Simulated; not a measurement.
**Al on a N site in AlGaN2**

A defect calculation: Al on a N site in AlGaN2, supercell of 16 sites, in the charges 0, -1, -2.

Computed with an electronic-structure code (DFT PBE, scalar-relativistic, plane waves, PAW, unless a step's input says otherwise).

2 further runs of the same task are left out: 2 set aside as unsound or not needed.

## (1) Starting point

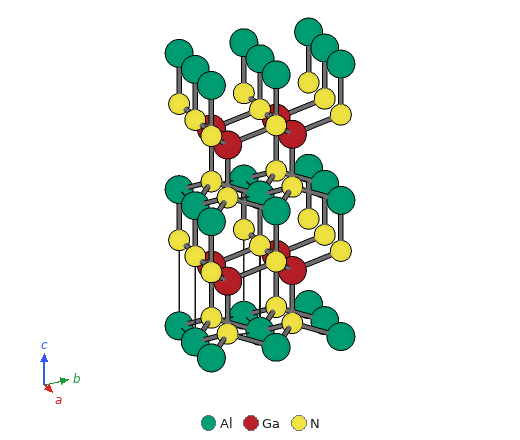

The starting structure, seen slightly off an axis (aluminium teal, gallium red, nitrogen yellow). 2×2×2 cells are drawn. Atoms on the faces are drawn again on the opposite ones.

As a file:

```
CELL_PARAMETERS angstrom
3.17222 0.00000 0.00000
-1.58611 2.74722 0.00000
0.00000 0.00000 5.14278
ATOMIC_POSITIONS crystal
Al 0.00000 0.00000 0.99930
Ga 0.66667 0.33333 0.49727
N 0.66667 0.33333 0.11166
N 0.00000 0.00000 0.62817
```

It goes back to an entry of the Materials Project, which need not be the stable form.

This cell was relaxed beforehand with the same method: volume 11.20 Å³/atom, gap on the mesh 2.69 eV.

The host's static dielectric tensor, from an earlier linear-response run, has a mean of 9.71.

The perfect supercell (rows 0 0 1; 2 0 0; 0 2 0 in vectors of this cell) was computed beforehand with the same settings: E(σ→0) = -20364.3779 eV for 16 atoms, gap 2.56 eV on its own mesh.

## (2) The defect cell

The atom at (0.112, 0.333, 0.167) of the supercell is replaced. The other atoms start on their ideal sites. Its neighbours are 3 Al at 1.92 Å, 1 Ga at 1.98 Å.

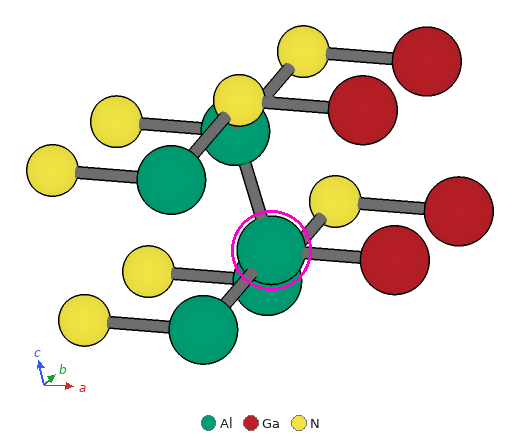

The defect cell at the start, seen slightly off an axis (aluminium teal, gallium red, nitrogen yellow). The defect atom is ringed. Each atom of the cell is drawn once, in a box centred on the defect.

## (3) Relaxing the defect, charge 0

Input file input.yaml:

```yaml
crystal:
  lattice:
    - [0.0, 0.0, 5.1427755772]
    - [6.3444416077, -1.0e-10, 0.0]
    - [-3.1722208038, 5.4944476052, 0.0]
  atoms:
    - { symbol: Al, position: [0.9992953879, 0.5, 0.5] }
    - { symbol: Al, position: [0.9992953879, 0.5, 0.0] }
    - { symbol: Al, position: [0.9992953879, 0.0, 0.5] }
    - { symbol: Al, position: [0.9992953879, 0.0, 0.0] }
    - { symbol: Ga, position: [0.4972710442, 0.3333333333, 0.1666666667] }
    - { symbol: Ga, position: [0.4972710442, 0.3333333333, 0.6666666667] }
    - { symbol: Ga, position: [0.4972710442, 0.8333333333, 0.1666666667] }
    - { symbol: Ga, position: [0.4972710442, 0.8333333333, 0.6666666667] }
    - { symbol: Al, position: [0.1116634289, 0.3333333333, 0.1666666667] }
    - { symbol: "N", position: [0.1116634289, 0.3333333333, 0.6666666667] }
    - { symbol: "N", position: [0.1116634289, 0.8333333333, 0.1666666667] }
    - { symbol: "N", position: [0.1116634289, 0.8333333333, 0.6666666667] }
    - { symbol: "N", position: [0.628170149, 0.5, 0.5] }
    - { symbol: "N", position: [0.628170149, 0.5, 0.0] }
    - { symbol: "N", position: [0.628170149, 0.0, 0.5] }
    - { symbol: "N", position: [0.628170149, 0.0, 0.0] }
  host:
    lattice:
      - [3.1722208039, 0.0, 0.0]
      - [-1.5861104019, 2.7472238026, 0.0]
      - [0.0, 0.0, 5.1427755772]
    atoms:
      - { symbol: Al, position: [0.0, 0.0, 0.9992953879] }
      - { symbol: Ga, position: [0.6666666667, 0.3333333333, 0.4972710442] }
      - { symbol: "N", position: [0.6666666667, 0.3333333333, 0.1116634289] }
      - { symbol: "N", position: [0.0, 0.0, 0.628170149] }
basis:
  ecutwfc: 420
  xc_grid: 2
kpoints:
  mp_grid: { grid: [1, 1, 1], shift: [0.0, 0.0, 0.0] }
hamiltonian:
  xc: pbe
scf:
  occupations: { method: gaussian, width: 0.01 }
output:
  forces: true
  stress: false
  eigenvalues: true
  charged_corrections:
    defect_position: [0.11166343, 0.33333333, 0.16666667]
    epsilon: [[9.311, 0.0, 0.0], [0.0, 9.311, 0.0], [0.0, 0.0, 10.5141]]
relax:
  adjacent_minimum: "off"
  f_tol: 0.025
  max_steps: 45
```

Started as:

```bash
> dft run input.yaml --threads 4 --pin off --max-ram 10240MiB --backend cpu --events-out ev --progress --plain --runs-dir out
```

The program printed, cut to the lines that bear on the results:

```text
Warning: RAYON_NUM_THREADS=4 ignored (pool sized by the plan → 4); use --threads N
[...]
Pseudopotentials: kind: paw
Pseudopotential: Al, paw, valence charge 3, recommended cutoff 420 eV (normal), Al.paw
Pseudopotential: Ga, paw, valence charge 13, recommended cutoff 420 eV (normal), Ga.paw
Pseudopotential: N, paw, valence charge 5, recommended cutoff 420 eV (normal), N.paw
Functional definition: PBE
[...]
Crystal: 16 atoms, lattice volume = 179.273 Å³
Basis set: ecut = 420 eV, 3533 PW (Γ), exchange–correlation on 72×90×90 points (8 copies of the dense FFT grid, shifted against one another)
Bands: 67, of which v1, the nominal top of the filled ones, is band 51 counted from 1 (50 counted from 0)
Symmetry: 6 space group operations
Space group: P3m1 (ITA 156), of the structure as read, at distance tolerance 5.6e-5 Å
k-points: 1
[...]
SCF iter   1: F=—  HF=-20502.215610 eV  |F-HF|=—  |Δ(HF+E_count)|=         —  Δρ=1.82e-2  dr2=6.54e-1  ethr=1.77e-3  ⟨swp⟩=6.0  Hψ=268  notcnv=0  defer=4
[...]
relax step   1: F+E_penalty+E_count = -20502.04431689 eV  Δ(F+E_penalty+E_count) = +0.000e0 eV  max|allowed force component| = 1.023e1 eV/Å  Δτ_max = 0.0000 Å  (8 SCF iters, dr2 threshold 1.56e-5 eV, accepted)
[...]
relax step   2: F+E_penalty+E_count = -20507.20073481 eV  Δ(F+E_penalty+E_count) = -5.156e0 eV  max|allowed force component| = 3.391e0 eV/Å  Δτ_max = 0.1950 Å  (7 SCF iters, dr2 threshold 1.00e-4 eV, accepted)
[...]
SCF iter  14: F=—  HF=-20508.447328 eV  |F-HF|=—  |Δ(HF+E_count)|=   1.05e-2  Δρ=7.31e-3  dr2=2.22e-1  ethr=1.90e-4  ⟨swp⟩=1.0  Hψ=62  notcnv=0  defer=5
```

## (4) The output, continued: Al on a N site (c), charge +0, atoms relaxed at the host's cell

The log, continued, cut to the lines that bear on the results:

```text
SCF iter  15: F=—  HF=-20508.438863 eV  |F-HF|=—  |Δ(HF+E_count)|=   8.47e-3  Δρ=1.20e-3  dr2=5.75e-3  ethr=1.90e-4  ⟨swp⟩=1.0  Hψ=62  notcnv=0  defer=5
[...]
relax step   3: F+E_penalty+E_count = -20508.43912168 eV  Δ(F+E_penalty+E_count) = -1.238e0 eV  max|allowed force component| = 1.608e0 eV/Å  Δτ_max = 0.1953 Å  (23 SCF iters, dr2 threshold 1.00e-4 eV, accepted)
[...]
relax step   6: F+E_penalty+E_count = -20509.98852258 eV  Δ(F+E_penalty+E_count) = -7.568e-2 eV  max|allowed force component| = 3.957e-1 eV/Å  Δτ_max = 0.1107 Å  (6 SCF iters, dr2 threshold 8.89e-5 eV, accepted)
[...]
relax step   9: F+E_penalty+E_count = -20510.46573131 eV  Δ(F+E_penalty+E_count) = -2.648e-1 eV  max|allowed force component| = 5.097e-1 eV/Å  Δτ_max = 0.1932 Å  (6 SCF iters, dr2 threshold 1.00e-4 eV, accepted)
[...]
    - { symbol: Ga, position: [0.4651572439696886, 0.34059684669167295, 0.6702984233458363] }
    - { symbol: Ga, position: [0.4651572439696886, 0.8297015766541634, 0.159403153308327] }
    - { symbol: Ga, position: [0.4651572439696886, 0.8297015766541636, 0.6702984233458363] }
    - { symbol: Al, position: [0.37624958790173224, 0.33333333333333337, 0.16666666666666666] }
    - { symbol: N, position: [0.08031520198717472, 0.3167564002713055, 0.6583782001356526] }
    - { symbol: N, position: [0.08031520198717472, 0.8416217998643473, 0.18324359972869436] }
    - { symbol: N, position: [0.08031520198717472, 0.8416217998643474, 0.6583782001356526] }
    - { symbol: N, position: [0.5864741302307459, 0.48004427558693985, 0.4600885511738797] }
    - { symbol: N, position: [0.586474130230746, 0.48004427558693985, 0.019955724413060115] }
    - { symbol: N, position: [0.5988207596383722, -2.7755575615628914e-17, 0.5000000000000001] }
    - { symbol: N, position: [0.586474130230746, 0.039911448826120244, 0.01995572441306011] }
```

It took 17 s on 4 threads of Oxide Virtual Turin-like (Zen 5), shared host; peak memory 0.42 GiB.

The steps of the relaxation:

```
step  energy from step 1 (eV/cell)  largest force component (eV/Å)
   1                        0.0000                         10.2285
   2                       -5.1564                          3.3906
   3                       -6.3948                          1.6077
   4                       -7.1163                          1.2784
   5                       -7.8685                          0.6173
   6                       -7.9442                          0.3957
   7                       -8.0604                          0.6185
   8                       -8.1566                          1.4006
   9                       -8.4214                          0.5097
  10                       -8.7007                          0.5882
  11                       -8.8117                          1.3630
  12                       -8.8809                          0.5557
  13                       -8.9236                          0.3751
  14                       -8.9434                          0.1306
  15                       -8.9455                          0.0443
  16                       -8.9458                          0.0085
```

Step 1 is the start.

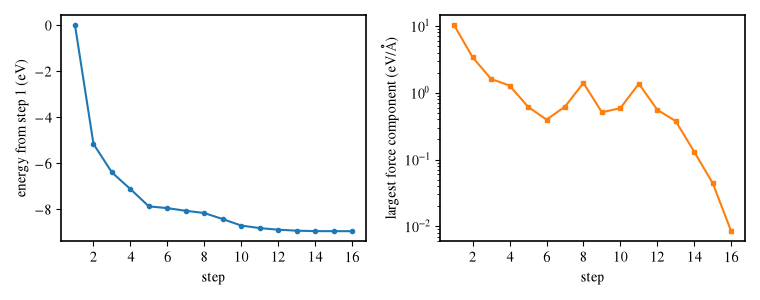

Energy and largest force along the relaxation.

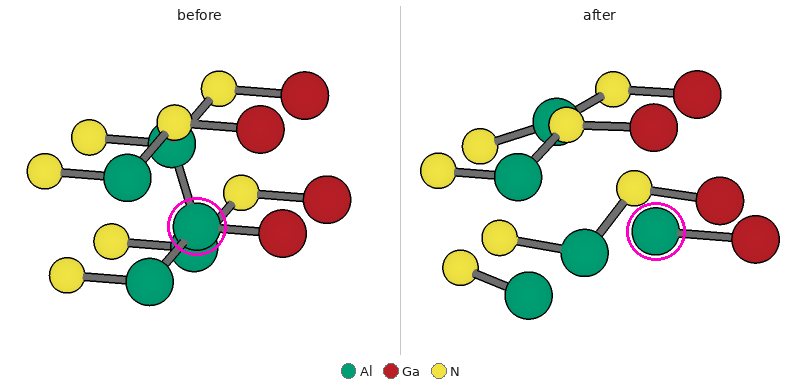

Before and after, at one scale. Each atom of the cell is drawn once, at one copy chosen for all pictures, so bonds across the cell's faces may be missing.

Largest move: Ga5, 1.69 Å.

## (5) Relaxing the defect, charge -1

The start comes from the relaxed geometry of the nearest charge.

Input file input.yaml:

```yaml
crystal:
  lattice:
    - [0.0, 0.0, 5.1427755772]
    - [6.3444416077, -1.0e-10, 0.0]
    - [-3.1722208038, 5.4944476052, 0.0]
  atoms:
    - { symbol: Al, position: [0.9306677691, 0.5432218199, 0.5864436398], spin: 0.2 }
    - { symbol: Al, position: [0.9306677691, 0.5432218199, -0.0432218199], spin: 0.2 }
    - { symbol: Al, position: [0.957324428, 0.0, 0.5] }
    - { symbol: Al, position: [0.9306677691, -0.0864436398, -0.0432218199], spin: 0.2 }
    - { symbol: Ga, position: [0.8253622285, 0.3333333333, 0.1666666667], spin: 0.2 }
    - { symbol: Ga, position: [0.465157244, 0.3405968467, 0.6702984233] }
    - { symbol: Ga, position: [0.465157244, 0.8297015767, 0.1594031533] }
    - { symbol: Ga, position: [0.465157244, 0.8297015767, 0.6702984233] }
    - { symbol: Al, position: [0.3762495879, 0.3333333333, 0.1666666667], spin: 0.2 }
    - { symbol: "N", position: [0.080315202, 0.3167564003, 0.6583782001] }
    - { symbol: "N", position: [0.080315202, 0.8416217999, 0.1832435997] }
    - { symbol: "N", position: [0.080315202, 0.8416217999, 0.6583782001] }
    - { symbol: "N", position: [0.5864741302, 0.4800442756, 0.4600885512] }
    - { symbol: "N", position: [0.5864741302, 0.4800442756, 0.0199557244] }
    - { symbol: "N", position: [0.5988207596, 0.0, 0.5] }
    - { symbol: "N", position: [0.5864741302, 0.0399114488, 0.0199557244] }
  host:
    lattice:
      - [3.1722208039, 0.0, 0.0]
      - [-1.5861104019, 2.7472238026, 0.0]
      - [0.0, 0.0, 5.1427755772]
    atoms:
      - { symbol: Al, position: [0.0, 0.0, 0.9992953879] }
      - { symbol: Ga, position: [0.6666666667, 0.3333333333, 0.4972710442] }
      - { symbol: "N", position: [0.6666666667, 0.3333333333, 0.1116634289] }
      - { symbol: "N", position: [0.0, 0.0, 0.628170149] }
total_charge: -1
basis:
  ecutwfc: 420
  xc_grid: 2
kpoints:
  mp_grid: { grid: [1, 1, 1], shift: [0.0, 0.0, 0.0] }
hamiltonian:
  xc: pbe
scf:
  occupations: { method: gaussian, width: 0.01 }
output:
  forces: true
  stress: false
  eigenvalues: true
  populations: true
  charged_corrections:
    defect_position: [0.11166343, 0.33333333, 0.16666667]
    epsilon: [[9.311, 0.0, 0.0], [0.0, 9.311, 0.0], [0.0, 0.0, 10.5141]]
magnetization:
  spin_polarized: true
relax:
  adjacent_minimum: "off"
  f_tol: 0.025
  max_steps: 45
```

Started as:

```bash
> dft run input.yaml --threads 4 --pin off --max-ram 10240MiB --backend cpu --events-out ev --progress --plain --runs-dir out
```

The program printed, cut to the lines that bear on the results:

```text
Warning: RAYON_NUM_THREADS=4 ignored (pool sized by the plan → 4); use --threads N
[...]
Pseudopotentials: kind: paw
Pseudopotential: Al, paw, valence charge 3, recommended cutoff 420 eV (normal), Al.paw
Pseudopotential: Ga, paw, valence charge 13, recommended cutoff 420 eV (normal), Ga.paw
Pseudopotential: N, paw, valence charge 5, recommended cutoff 420 eV (normal), N.paw
Functional definition: PBE
[...]
Crystal: 16 atoms, lattice volume = 179.273 Å³
Basis set: ecut = 420 eV, 3533 PW (Γ), exchange–correlation on 72×90×90 points (8 copies of the dense FFT grid, shifted against one another)
Bands: 68, of which v1, the nominal top of the filled ones, is band 52 counted from 1 (51 counted from 0)
Symmetry: 6 space group operations
Space group: P3m1 (ITA 156), of the structure as read, at distance tolerance 5.6e-5 Å
Magnetic group: BNS 156.49 (UNI 1279), of the structure as read, at distance tolerance 5.6e-5 Å
[...]
spin=Collinear: Kerker preconditioning applied to the charge; magnetization (m = ρ↑ − ρ↓) channel mixes plain (no charge-response kernel on spin).
[...]
spin-set hold released at iteration 7 (site moments contracting): the magnetisation degrees of freedom join the quasi-Newton model from the next iteration; the mixer history was flushed
[...]
relax step   1: F+E_penalty+E_count = -20499.01116515 eV  Δ(F+E_penalty+E_count) = +0.000e0 eV  max|allowed force component| = 1.813e0 eV/Å  Δτ_max = 0.0000 Å  (12 SCF iters, dr2 threshold 1.56e-5 eV, accepted)
[...]
relax step   6: F+E_penalty+E_count = -20499.60494195 eV  Δ(F+E_penalty+E_count) = -2.865e-1 eV  max|allowed force component| = 1.228e0 eV/Å  Δτ_max = 0.1959 Å  (7 SCF iters, dr2 threshold 1.00e-4 eV, accepted)
relax step   7: F+E_penalty+E_count = -20500.03282726 eV  Δ(F+E_penalty+E_count) = -4.279e-1 eV  max|allowed force component| = 1.390e0 eV/Å  Δτ_max = 0.1915 Å  (7 SCF iters, dr2 threshold 1.00e-4 eV, accepted)
```

(Continued in part 2 of 2.)
